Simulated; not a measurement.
## W: single-point calculation

- system: W (Im-3m, 11 atoms in the cell)
- method: DFT PBE, scalar-relativistic, plane waves, PAW, no spin polarisation

The structure derives from an entry of the Crystallography Open Database. It belongs to a series of runs on one base structure; here: bulk in the cell of the (3 1 1) plane. Figures and captions count atoms from 1; the log counts them from 0 in places.

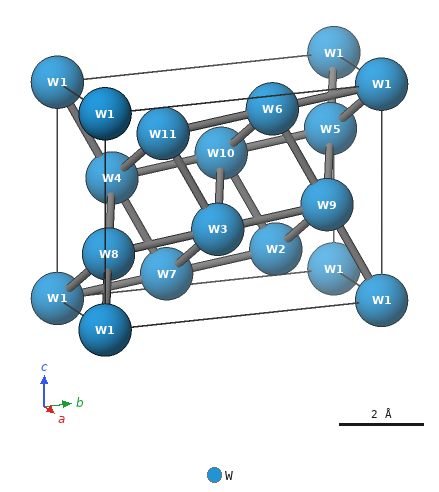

Figure 1. The input geometry (ball-and-stick view of the cell of the calculation, seen slightly off an axis; atoms are numbered from 1 in the order of the input). Near neighbours in the crystal (not all of them lie inside the picture): W has 8 W at 2.76 Å.

### Input file
```yaml
crystal:
  lattice:
    - [4.5022272031, 0.0, 0.0]
    - [-2.2511136016, 7.4660991769, 0.0]
    - [0.0, 0.0, 5.279329357]
  atoms:
    - { symbol: W, position: [0.0, 0.0, 0.0] }
    - { symbol: W, position: [0.3636363636, 0.7272727273, 0.1818181818] }
    - { symbol: W, position: [0.7272727273, 0.4545454545, 0.3636363636] }
    - { symbol: W, position: [0.0909090909, 0.1818181818, 0.5454545455] }
    - { symbol: W, position: [0.4545454545, 0.9090909091, 0.7272727273] }
    - { symbol: W, position: [0.8181818182, 0.6363636364, 0.9090909091] }
    - { symbol: W, position: [0.1818181818, 0.3636363636, 0.0909090909] }
    - { symbol: W, position: [0.5454545455, 0.0909090909, 0.2727272727] }
    - { symbol: W, position: [0.9090909091, 0.8181818182, 0.4545454545] }
    - { symbol: W, position: [0.2727272727, 0.5454545455, 0.6363636364] }
    - { symbol: W, position: [0.6363636364, 0.2727272727, 0.8181818182] }
basis:
  ecutwfc: 420
kpoints:
  mp_grid: { grid: [8, 8, 8] }
hamiltonian:
  xc: pbe
scf:
  occupations: { method: gaussian, width: 0.1 }
output:
  forces: true
  stress: true
  eigenvalues: true
```

Hardware: 4 threads of Arm Neoverse V1, 24 GiB of memory available, shared host.

Run as:
```bash
dft run input.yaml --threads 4 --pin off --max-ram 11264MiB --backend cpu --events-out ev --progress --plain --runs-dir out
```

### Output
```
Engine: dft, aarch64-unknown-linux-gnu
Pseudopotentials: kind: paw
Pseudopotential: W, paw, valence charge 14, recommended cutoff 420 eV (normal), W.paw
Functional definition: PBE
  parameter kappa = 0.804
  parameter beta = 0.06672455060314922
  exchange = pbe_x(kappa = kappa, mu = beta*pi^2/3)
  correlation = pbe_c(beta = beta)
Crystal: 11 atoms, lattice volume = 177.460 Å³
Basis set: ecut = 420 eV, 3475 PW (Γ), exchange–correlation on 64×108×72 points (8 copies of the dense FFT grid, shifted against one another)
Bands: 93, of which v1, the nominal top of the filled ones, is band 77 counted from 1 (76 counted from 0)
Symmetry: 44 space group operations
Space group: Im-3m (ITA 229), of the structure as read, at distance tolerance 5.6e-5 Å
k-points: 150 of 512
Non-local potential: W, projectors of the file, l = 0: 3, l = 1: 2, l = 2: 2, l = 3: 1
PAW form: soft (Blöchl's): semilocal exchange-correlation on the pseudo side does not see the compensation charge
PAW one-centre angular grid: W, 590 points (default); XC on 64 Gauss nodes
Initial density: superposition of atomic densities (neutral atoms: chi_scale 0, normalization atom), corrected by the library's trained network
Initial wavefunctions: pseudopotential atomic-orbital guess
Functional: x = pbe(κ = 0.804, μ = 0.2195149727645171), c = pbe(β = 0.06672455060314922)
SCF iter   1: F=—  HF=-114233.060973 eV  |F-HF|=—  |Δ(HF+E_count)|=         —  Δρ=1.61e-3  dr2=1.52e-3  ethr=1.77e-3  ⟨swp⟩=4.3  Hψ=50826  notcnv=0
preconditioner: auto → Kerker (q_TF=auto, 2.665 Å⁻¹)  [metal: Δε(μ)=0.002 eV  Ē_g=5.111 eV  σ=0.100 eV  W_gap=0.01  n_scr=50 (ndim 8)  ℏωp=22.6 eV  f_vac=0.000  D(μ)=5.38/eV (n_scr^D=38)]
SCF iter   2: F=—  HF=-114233.060268 eV  |F-HF|=—  |Δ(HF+E_count)|=   7.05e-4  Δρ=9.58e-4  dr2=5.95e-4  ethr=9.88e-7  ⟨swp⟩=2.0  Hψ=27580  notcnv=0
SCF iter   3: F=—  HF=-114233.060736 eV  |F-HF|=—  |Δ(HF+E_count)|=   4.68e-4  Δρ=1.33e-4  dr2=1.36e-5  ethr=3.87e-7  ⟨swp⟩=2.0  Hψ=22637  notcnv=0
SCF iter   4: F=—  HF=-114233.060584 eV  |F-HF|=—  |Δ(HF+E_count)|=   1.52e-4  Δρ=3.23e-5  dr2=9.41e-7  ethr=8.81e-9  ⟨swp⟩=2.0  Hψ=22612  notcnv=0
iter 5 did not close the SCF: its close was put off for the readings that it lacked (scf_convergence_deferred on its scf_iter line)
SCF iter   5: F=-114233.060584 eV  HF=-114233.060584 eV  |F-HF|=4.90e-9  |Δ(HF+E_count)|=   2.12e-7  Δρ=6.12e-6  dr2=3.60e-8  ethr=6.11e-10  ⟨swp⟩=1.0  Hψ=12751  notcnv=0
SCF iter   6: F=-114233.060584 eV  HF=-114233.060584 eV  |F-HF|=4.37e-11  |Δ(HF+E_count)|=   6.34e-9  Δρ=5.86e-7  dr2=3.17e-10  ethr=2.34e-11  ⟨swp⟩=6.2  Hψ=46604  notcnv=0
SCF 1 converged in 6 iterations: F = -114233.060584 eV  dr2 = 3.17e-10
  greatest PAW one-centre occupation: 1.000 electrons in one spin orbital (limit 2), on the W atom at site 10 (counted from 0), in its partial waves of l = 0
SCF converged after 6 iterations
Free energy (F): -114233.060584 eV
Harris-Foulkes:  -114233.060584 eV  (|F-HF|=4.37e-11)
Internal energy: -114233.033715 eV  (E = F + TS)
E sigma→0 (E₀):  -114233.047149 eV
Entropy (-TS):   -0.026869 eV (-2.443 meV/atom)
Fermi energy:    22.205266 eV
--- Per-component energies (eV) ---
  E_band       = -962.184097
  E_kinetic    = 4944.491385
  E_local      = -6717.430112  (includes V_loc(G=0)·N_el)
  E_nonlocal   = 2.628805
  E_hartree    = 2403.345165
  E_xc         = -2935.193809
  E_vxc        = -2625.140536  (∫ρ·V_xc dr)
  E_paw        = -94186.198763  (= ΣΔE_a)
  E_vpaw       = -1373.423142  (= ΣTr[D̂ρ^β])
  E_aug_tail   = -0.000696  (compensation charges beyond the density's cutoff)
  E_ewald      = -17744.675690
  E_smearing   = -0.026869  (= −TS)
  E_closure    = -0.000000  (closes the sum)
  Σ components = -114233.060584   (vs F -114233.060584, Δ=0.00e0)
--- Forces (eV/Å), atoms counted from 1 ---
  atom   1  W      0.00000000    -0.00000000     0.00000000
  atom   2  W      0.00000000    -0.00000000    -0.00000000
  atom   3  W      0.00000000     0.00000000     0.00000000
  atom   4  W      0.00000000    -0.00000000     0.00000000
  atom   5  W      0.00000000    -0.00000000    -0.00000000
  atom   6  W      0.00000000    -0.00000000    -0.00000000
  atom   7  W      0.00000000    -0.00000000     0.00000000
  atom   8  W      0.00000000    -0.00000000    -0.00000000
  atom   9  W      0.00000000    -0.00000000    -0.00000000
  atom  10  W      0.00000000     0.00000000     0.00000000
  atom  11  W      0.00000000     0.00000000     0.00000000
  max |Σ_I F_I| component: 4.51e-25 eV/Å
--- Stress (GPa, compression-positive) ---
        0.319141       0.000000      -0.000000
        0.000000       0.098708       0.018496
       -0.000000       0.018496      -0.124106
  P = ⅓ Tr σ = 0.0979 GPa (0.979 kbar)
--- Band table (eV; the first three rows and the last of 150) ---
  k-point 0: bands = ["-51.9562", "-51.8753", "-51.8753", "-51.8257", "-51.8257", "-51.8239", "-51.8239", "-51.8154", "-51.8154", "-51.7759", "-51.7759", "-16.7164", "-16.7164", "-16.5596", "-16.5596", "-16.5051", "-16.5051", "-16.4722", "-16.4722", "-16.3782", "-16.3782", "-16.3108", "-16.3108", "-16.1316", "-16.1316", "-16.1282", "-16.1282", "-16.1186", "-16.1186", "-16.1009", "-16.1009", "-15.9411", "-15.9411", "-15.7897", "-15.7897", "-15.7610", "-15.7610", "-15.7313", "-15.7313", "-15.6682", "-15.6682", "-15.5819", "-15.5814", "-15.5808", "12.6439", "15.9980", "15.9980", "16.8927", "16.8927", "17.4949", "17.4949", "17.5940", "17.5940", "17.7517", "17.7517", "18.5519", "18.5519", "18.7818", "18.7818", "18.8791", "18.8791", "19.3125", "19.3125", "19.3931", "19.3931", "19.5528", "19.5528", "19.9123", "19.9123", "20.2902", "20.2902", "20.5693", "20.5693", "20.9648", "20.9652", "20.9657", "22.0645", "22.0645", "23.1600", "23.1600", "23.2068", "23.2068", "23.9400", "23.9400", "24.1539", "24.1539", "24.3843", "24.3849", "24.6405", "24.6405", "25.1403", "25.1403", "25.1627"]
  k-point 1: bands = ["-51.9528", "-51.8740", "-51.8729", "-51.8419", "-51.8297", "-51.8236", "-51.8197", "-51.8102", "-51.8100", "-51.7935", "-51.7604", "-16.7178", "-16.6863", "-16.5810", "-16.5659", "-16.5226", "-16.4840", "-16.4819", "-16.4045", "-16.3883", "-16.3649", "-16.3447", "-16.2534", "-16.2457", "-16.2438", "-16.1640", "-16.1312", "-16.0911", "-16.0661", "-16.0652", "-16.0137", "-16.0003", "-15.8358", "-15.8278", "-15.7900", "-15.7828", "-15.7362", "-15.7346", "-15.7343", "-15.7012", "-15.6192", "-15.6155", "-15.5909", "-15.5859", "12.7793", "15.8504", "16.1720", "16.9360", "16.9533", "17.0288", "17.1327", "17.3043", "17.8955", "17.9447", "17.9859", "18.1113", "18.7067", "18.7068", "18.9641", "19.0429", "19.0545", "19.1770", "19.2957", "19.3031", "19.3034", "19.6108", "19.8417", "20.0160", "20.0391", "20.1869", "20.1873", "20.2654", "20.7892", "20.9117", "20.9367", "21.0796", "21.1167", "22.6170", "22.8654", "23.3100", "23.4036", "23.6784", "23.7911", "24.0211", "24.2174", "24.4187", "24.4444", "24.4449", "24.7283", "24.7695", "24.9145", "25.1329", "25.2461"]
  k-point 2: bands = ["-51.9428", "-51.8686", "-51.8675", "-51.8628", "-51.8356", "-51.8230", "-51.8225", "-51.8119", "-51.8043", "-51.8011", "-51.7484", "-16.6912", "-16.6287", "-16.6184", "-16.5484", "-16.5289", "-16.4640", "-16.4591", "-16.4214", "-16.4046", "-16.3610", "-16.3608", "-16.3515", "-16.1965", "-16.1961", "-16.1954", "-16.1663", "-16.1652", "-16.1317", "-16.0103", "-15.9069", "-15.8754", "-15.8664", "-15.8372", "-15.8132", "-15.8023", "-15.7320", "-15.7189", "-15.7115", "-15.7085", "-15.6908", "-15.6192", "-15.6001", "-15.5913", "13.1735", "15.7991", "16.2569", "16.3374", "16.7765", "16.8740", "17.1647", "17.2171", "17.3289", "17.7838", "18.3826", "18.6055", "18.6713", "18.7292", "18.9030", "19.2319", "19.2520", "19.2523", "19.2527", "19.2865", "19.3565", "19.4942", "19.5708", "19.7502", "20.0991", "20.1813", "20.4449", "20.4921", "20.6588", "20.7532", "20.7611", "20.8472", "21.4212", "22.5015", "22.6741", "22.9443", "23.7912", "24.0598", "24.0968", "24.2646", "24.3652", "24.5306", "24.6494", "24.7757", "24.7826", "24.8206", "24.9346", "25.1568", "25.1800"]
  k-point 149: bands = ["-51.8649", "-51.8649", "-51.8545", "-51.8545", "-51.8437", "-51.8437", "-51.8347", "-51.8347", "-51.8046", "-51.8046", "-51.7849", "-16.7526", "-16.7526", "-16.6212", "-16.5191", "-16.5191", "-16.4949", "-16.4949", "-16.4571", "-16.4571", "-16.4547", "-16.4547", "-16.2131", "-16.1770", "-16.1770", "-16.0252", "-15.9762", "-15.9762", "-15.9730", "-15.9730", "-15.9714", "-15.9714", "-15.8956", "-15.8956", "-15.8584", "-15.8584", "-15.7734", "-15.7734", "-15.6938", "-15.6938", "-15.6540", "-15.6540", "-15.6025", "-15.6025", "16.1454", "16.1454", "16.2644", "16.2644", "16.7027", "16.7027", "16.7929", "16.7929", "17.4400", "17.8383", "17.8383", "18.4063", "18.4063", "18.5685", "18.7355", "18.7355", "19.0287", "19.0287", "19.2008", "19.2008", "19.6029", "19.6029", "19.6968", "19.6968", "19.7689", "19.7689", "20.1689", "20.1689", "21.1612", "21.1612", "21.5012", "22.1486", "22.1486", "22.2936", "22.6874", "22.6874", "22.8359", "22.8359", "24.0005", "24.0005", "24.2418", "24.2418", "24.3532", "24.3532", "24.9077", "24.9077", "24.9880", "24.9880", "25.1173"]
```

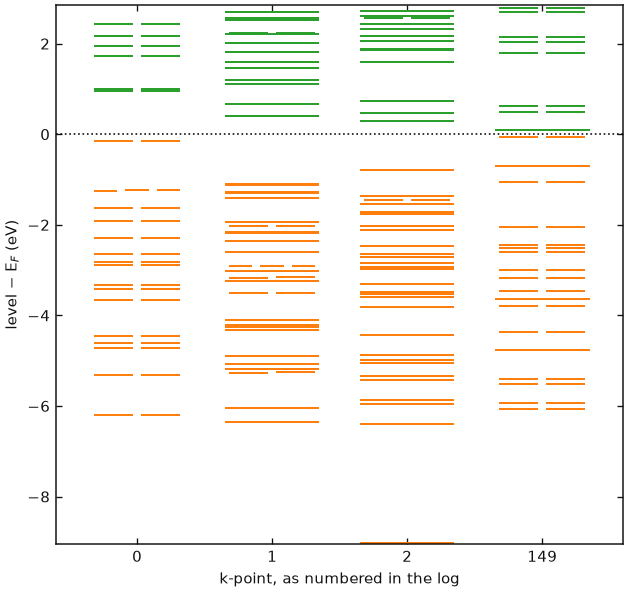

Figure 2. Kohn–Sham levels near the Fermi level (dotted) at the few k-points that the log prints; levels within 0.02 eV of each other stand side by side. The system is metallic on the full mesh.

### Results in brief

- outcome: converged
- space group (tolerance 0.01 Å): Im-3m (229)
- electrons treated: 154
- free energy: −114233.0606 eV
- Fermi energy: 22.205 eV
- gap on the k-point mesh: none (metallic)
- pressure: 0.10 GPa
- largest force (length of the vector): under 0.001 eV/Å
- wall time: 36 s (CPU time 2.4 min)
- peak memory: 1.8 GiB

Spin–orbit coupling is left out, which matters for W.
